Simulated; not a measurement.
## Geometry relaxation of BN

System: BN (2 atoms in the cell).
Method: DFT PBE+D3(BJ), scalar-relativistic, plane waves, PAW, PAW set soft_1, no spin polarisation.

The structure derives from a Materials Project entry. Figures and captions count atoms from 1; the log counts them from 0 in places.

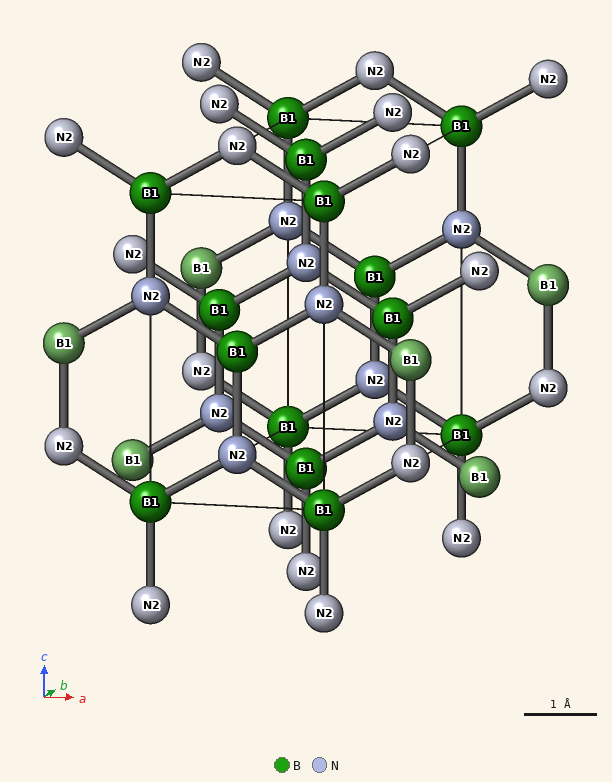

The starting structure (ball-and-stick view of the cell 4 times as large as that of the calculation, set on its symmetry axes, seen slightly off an axis; neighbours outside the cell are drawn fainter; atoms are numbered from 1 in the order of the input).

**Results in brief**

```csv
quantity,value
outcome,converged
space group (tolerance 0.01 Å),Fmm2 (42)
electrons treated,8
free energy,−542.6723 eV
Fermi energy,6.244 eV
gap on the k-point mesh,3.63 eV
pressure,−8.78 GPa
final volume,18.87 Å³
largest force (length of the vector) at the end,under 0.001 eV/Å
final cell,"a = 4.033 Å, b = 2.538 Å, c = 3.612 Å, α = 79.87°, β = 38.27°, γ = 61.86°"
hardware,"1 thread of AMD EPYC (Zen 5), 64 GiB of memory available, shared host"
wall time,6.6 s
peak memory,0.45 GiB
```

**Notes**

The program warns: the SCF threshold is looser than advised for the printed stress.

**Input**
```yaml
crystal:
  lattice:
    - [0.0, 3.381800639, 2.1969154754]
    - [1.2700668546, 0.0, 2.1969154754]
    - [1.2700668546, 3.381800639, 0.0]
  atoms:
    - { symbol: B, position: [0.0001022582, 0.0001022582, 0.9998977418] }
    - { symbol: "N", position: [0.6665977318, 0.6665977318, 0.3334022682] }
basis:
  ecutwfc: 520.0
kpoints:
  mp_grid: { grid: [12, 12, 12] }
hamiltonian:
  xc: pbe
  pseudopotentials: { kind: paw, paw: { folder: soft_1 } }
  dispersion: d3bj
scf:
  occupations: { method: gaussian, width: 0.05 }
output:
  forces: true
  stress: true
  eigenvalues: true
  write_density: true
  write_potential: true
  elf: true
  volumetric_format: npy
relax:
  adjacent_minimum: "off"
  f_tol: 0.01
  max_steps: 30
```

Command:
```bash
dft run input.yaml --threads 1 --pin off --max-ram 2048MiB --backend cpu --events-out ev --progress --plain --runs-dir out
```

**Output**
```
Warning: output.stress: scf.convergence.dr2_threshold = 1e-7 eV (the SCF's general default) is looser than the 2e-10 eV advised for a printed stress (1e-10 eV for each atom of the cell: 2). What an SCF threshold leaves in a stress goes as its square root, and in the free energy as the threshold itself, and one threshold admits the most on a small cell: of the crystals measured, under no hybrid functional and no lock of the moments, on runs that ended without the residual-converged pass, on stresses that held no estimate of that error, the worst erred by over 100 MPa in a component at 1e-7 eV an atom and by under 5 at 1e-10. Every solve of this run answers to scf.convergence.dr2_threshold, and the tensor of one is reported: a single SCF on the reported geometry and on this run's grids (its basis.xc_grid and basis.ecutrho_ratio typed), with scf.convergence.dr2_threshold at 2e-10 eV or tighter, prints it and tightens no other solve. Else set scf.convergence.dr2_threshold to 2e-10 eV or tighter. The threshold is an SCF's pass mark: one that does not reach it within its budget of iterations ends unconverged, or closes short of it on a stop that the run arms, and scf.convergence.dr2_threshold's page says what that costs each kind of run
Engine: dft, x86_64-unknown-linux-gnu
Pseudopotentials: kind: paw
Pseudopotential: B, paw, valence charge 3, recommended cutoff 420 eV (normal), [file]
Pseudopotential: N, paw, valence charge 5, recommended cutoff 420 eV (normal), [file]
Functional definition: PBE
  parameter kappa = 0.804
  parameter beta = 0.06672455060314922
  exchange = pbe_x(kappa = kappa, mu = beta*pi^2/3)
  correlation = pbe_c(beta = beta)
Crystal: 2 atoms, lattice volume = 18.872 Å³
Basis set: ecut = 520 eV, 517 PW (Γ), exchange–correlation on 60×40×54 points (8 copies of the dense FFT grid, shifted against one another)
Bands: 8, of which v1, the nominal top of the filled ones, is band 4 counted from 1 (3 counted from 0)
Symmetry: 4 space group operations
Space group: Fmm2 (ITA 42), of the structure as read, at distance tolerance 2.7e-5 Å
k-points: 280 of 1728 (time reversal used)
Non-local potential: B, projectors of the file, l = 0: 2, l = 1: 2, l = 2: 1
Non-local potential: N, projectors of the file, l = 0: 2, l = 1: 2, l = 2: 1
PAW form: soft (Blöchl's): semilocal exchange-correlation on the pseudo side does not see the compensation charge
PAW one-centre angular grid: B, 110 points (default); XC on 64 Gauss nodes
PAW one-centre angular grid: N, 110 points (default); XC on 64 Gauss nodes
Initial density: superposition of atomic densities (chi_scale 0.1, normalization cell, long waves kept (reshape's long-wave potential 0.01 eV rms))
Initial wavefunctions: pseudopotential atomic-orbital guess
Functional: x = pbe(κ = 0.804, μ = 0.2195149727645171), c = pbe(β = 0.06672455060314922)
SCF iter   1: F=—  HF=-543.889740 eV  |F-HF|=—  |Δ(HF+E_count)|=         —  Δρ=1.37e-1  dr2=3.56e0  ethr=3.10e-3  ⟨swp⟩=4.3  Hψ=15057  notcnv=0
preconditioner: auto → none  [insulator: Δε(μ)=5.106 eV  Ē_g=19.254 eV  σ=0.050 eV  W_gap=1.00  n_scr=2 (ndim 8)  ℏωp=24.2 eV  f_vac=0.000  D(μ)=0.00/eV (n_scr^D=0)  ε∞_Penn≈2.6]
SCF iter   2: F=—  HF=-542.805000 eV  |F-HF|=—  |Δ(HF+E_count)|=    1.08e0  Δρ=6.92e-2  dr2=5.02e-1  ethr=3.10e-3  ⟨swp⟩=3.0  Hψ=7574  notcnv=0
SCF iter   3: F=—  HF=-542.679303 eV  |F-HF|=—  |Δ(HF+E_count)|=   1.26e-1  Δρ=2.31e-2  dr2=5.86e-2  ethr=3.10e-3  ⟨swp⟩=2.3  Hψ=4975  notcnv=0
SCF iter   4: F=—  HF=-542.672189 eV  |F-HF|=—  |Δ(HF+E_count)|=   7.11e-3  Δρ=7.41e-3  dr2=5.63e-3  ethr=7.32e-4  ⟨swp⟩=2.1  Hψ=4260  notcnv=0
SCF iter   5: F=—  HF=-542.672268 eV  |F-HF|=—  |Δ(HF+E_count)|=   7.93e-5  Δρ=9.83e-4  dr2=8.82e-5  ethr=7.03e-5  ⟨swp⟩=2.6  Hψ=4146  notcnv=0
SCF iter   6: F=—  HF=-542.672301 eV  |F-HF|=—  |Δ(HF+E_count)|=   3.26e-5  Δρ=1.01e-4  dr2=1.24e-6  ethr=3.12e-8  ⟨swp⟩=8.1  Hψ=17782  notcnv=0
SCF iter   7: F=-542.672301 eV  HF=-542.672301 eV  |F-HF|=7.07e-10  |Δ(HF+E_count)|=   2.56e-7  Δρ=8.71e-6  dr2=9.16e-9  ethr=1.55e-8  ⟨swp⟩=9.3  Hψ=15684  notcnv=0
SCF 1 converged in 7 iterations: F = -542.672301 eV  dr2 = 9.16e-9
  greatest PAW one-centre occupation: 0.795 electrons in one spin orbital (limit 2), on the N atom at site 1 (counted from 0), in its partial waves of l = 0
relax step   1: F+E_penalty+E_count = -542.67230115 eV  Δ(F+E_penalty+E_count) = +0.000e0 eV  max|allowed force component| = 4.447e-5 eV/Å  Δτ_max = 0.0000 Å  (7 SCF iters, dr2 threshold 2.50e-6 eV, accepted)
Initial density: handed on by an earlier stage of this run
Initial wavefunctions: those handed on with the density
iter 1 solved again at ethr=1.13e-10 eV; its pass at ethr=3.10e-3 eV (dr2=9.05e-9 eV) is discarded
SCF iter   1: F=—  HF=-542.672302 eV  |F-HF|=—  |Δ(HF+E_count)|=         —  Δρ=8.68e-6  dr2=9.04e-9  ethr=1.13e-10  ⟨swp⟩=1.0  Hψ=11235  notcnv=0
preconditioner: auto → none  [insulator: Δε(μ)=3.635 eV  Ē_g=18.172 eV  σ=0.050 eV  W_gap=1.00  n_scr=2 (ndim 8)  ℏωp=24.2 eV  f_vac=0.007  D(μ)=0.00/eV (n_scr^D=0)  ε∞_Penn≈2.8]
SCF iter   2: F=-542.672301 eV  HF=-542.672301 eV  |F-HF|=1.13e-9  |Δ(HF+E_count)|=   4.15e-7  Δρ=3.98e-6  dr2=1.39e-9  ethr=1.13e-10  ⟨swp⟩=6.4  Hψ=9078  notcnv=0
SCF 2 converged in 2 iterations: F = -542.672301 eV  dr2 = 1.39e-9
relax step   2: F+E_penalty+E_count = -542.67230115 eV  Δ(F+E_penalty+E_count) = -1.854e-9 eV  max|allowed force component| = 4.800e-5 eV/Å  Δτ_max = 0.0000 Å  (2 SCF iters, accepted)
```

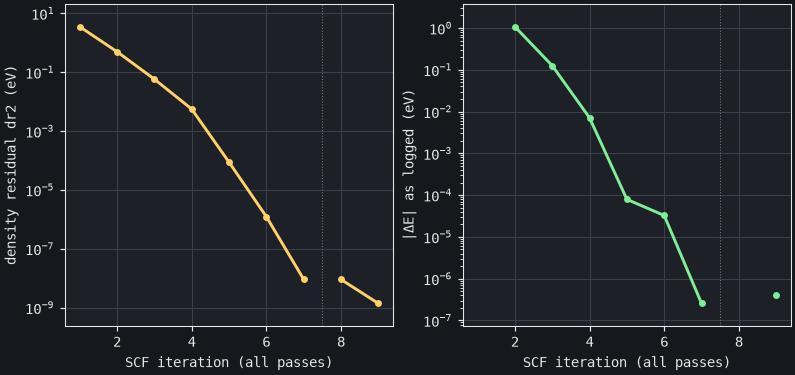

Convergence of the self-consistent field: density residual dr2 and size of the energy change against the SCF iteration. The dotted lines part the SCF passes of the relaxation: geometry steps, rejected trials and re-solves on a re-selected basis. The passes take 7 and 2 iterations.

```
SCF converged after 2 iterations
Free energy (F): -542.672301 eV
Harris-Foulkes:  -542.672301 eV  (|F-HF|=1.13e-9)
Internal energy: -542.672301 eV  (E = F + TS)
E sigma→0 (E₀):  -542.672301 eV
Fermi energy:    6.244412 eV
--- Per-component energies (eV) ---
  E_band       = -21.678297
  E_kinetic    = 179.344014
  E_local      = -334.863673  (includes V_loc(G=0)·N_el)
  E_nonlocal   = 42.909876
  E_hartree    = 113.619501
  E_xc         = -91.473139
  E_vxc        = -112.784662  (∫ρ·V_xc dr)
  E_paw        = -206.803245  (= ΣΔE_a)
  E_vpaw       = -23.523222  (= ΣTr[D̂ρ^β])
  E_aug_tail   = -0.000026  (compensation charges beyond the density's cutoff)
  E_ewald      = -245.136917
  E_disp       = -0.268692  (pairwise vdW)
  E_smearing   = -0.000000  (= −TS)
  E_closure    = -0.000000  (closes the sum)
  Σ components = -542.672301   (vs F -542.672301, Δ=0.00e0)
--- Forces (eV/Å), atoms counted from 1 ---
  atom   1  B      0.00000000     0.00000000    -0.00004870
  atom   2  N      0.00000000     0.00000000     0.00004729
  max |Σ_I F_I| component: 1.41e-6 eV/Å
--- Stress (GPa, compression-positive) ---
      -13.061743       0.000000       0.000000
        0.000000      -0.248931       0.000000
        0.000000       0.000000     -13.028848
  P = ⅓ Tr σ = -8.7798 GPa (-87.798 kbar)
--- Band table (eV; the first three rows and the last of 280) ---
  k-point 0: bands = ["-13.2284", "0.3313", "2.9537", "2.9575", "9.4346", "15.5814", "15.6728", "16.9573"]
  k-point 1: bands = ["-13.0927", "0.4499", "2.4024", "2.7073", "9.7582", "15.5644", "16.1738", "16.4829"]
  k-point 2: bands = ["-12.6940", "0.7833", "1.0457", "2.1037", "10.5904", "15.1974", "15.4287", "17.7132"]
  k-point 279: bands = ["-10.1955", "-4.5223", "0.2693", "4.0456", "10.2581", "13.4387", "16.5592", "18.1861"]
--- Relaxed structure (2 steps of the walk, 2 accepted, 0 SCFs on fresh bases) ---
  F+E_penalty+E_count = -542.67230115 eV   max|allowed force component| = 4.800e-5 eV/Å
  atoms:
    - { symbol: B, position: [0.0001022582, 0.0001022582, 0.9998977418] }
    - { symbol: N, position: [0.6665977318000003, 0.6665977318, 0.33340226819999985] }
```

**Trajectory as extended XYZ (Å, eV, eV/Å), 2 frames, from step=1 to step=2**
```
2
Lattice="0.0000 3.3818 2.1969 1.2701 0.0000 2.1969 1.2701 3.3818 0.0000" Properties=species:S:1:pos:R:3:forces:R:3 step=1 energy=-542.67230
B     1.2701    3.3818    0.0004    0.0000   0.0000   0.0000
N     1.2701    3.3818    2.9289    0.0000   0.0000   0.0000
2
Lattice="0.0000 3.3818 2.1969 1.2701 0.0000 2.1969 1.2701 3.3818 0.0000" Properties=species:S:1:pos:R:3:forces:R:3 step=2 energy=-542.67230
B     1.2701    3.3818    0.0004    0.0000   0.0000   0.0000
N     1.2701    3.3818    2.9289    0.0000   0.0000   0.0000
```

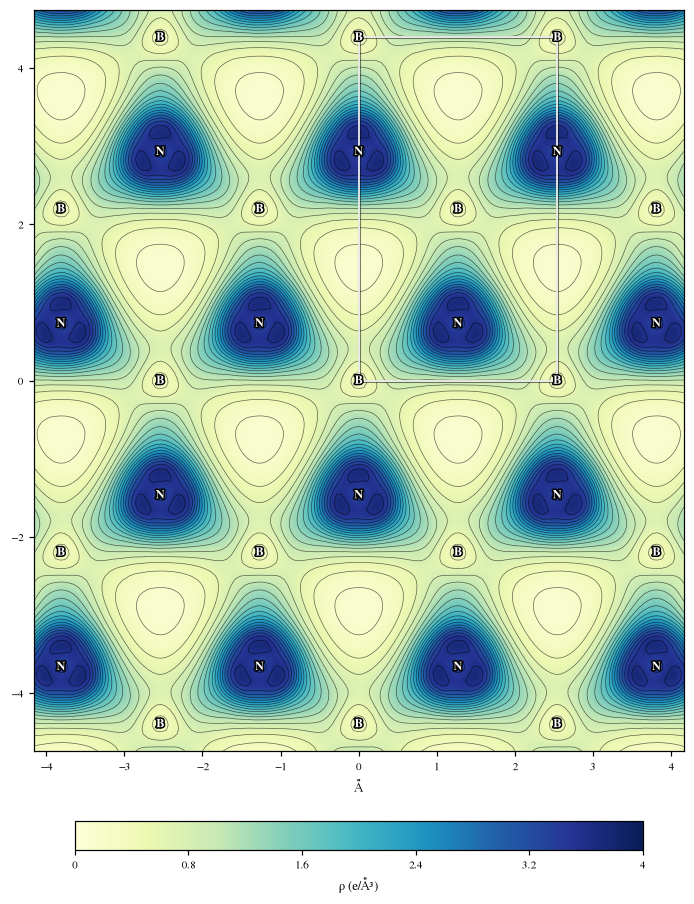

Valence pseudo-density on the (010) plane of the conventional cell. Atoms in the plane: B and N. B–N (1.47 Å): ρ at the midpoint is about 1.7 e/Å³. Away from the nuclei the density in this plane falls to 0.13 e/Å³ at its lowest. The fields are those of the smooth PAW valence density.

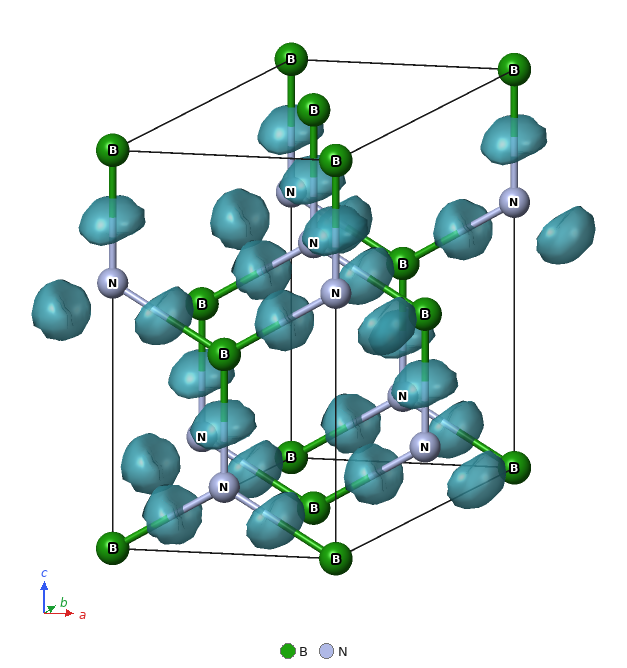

Isosurface of the ELF at 0.85 (cyan), seen slightly off an axis. Only the valence region is drawn (cores and ρ < 0.01 e/Å³ removed). Sticks mark near contacts. The outline is the cell set on symmetry axes. Profiles from the grid: B–N (1.47 Å): the ELF peaks at about 0.95 between the atoms (a polar covalent bond).
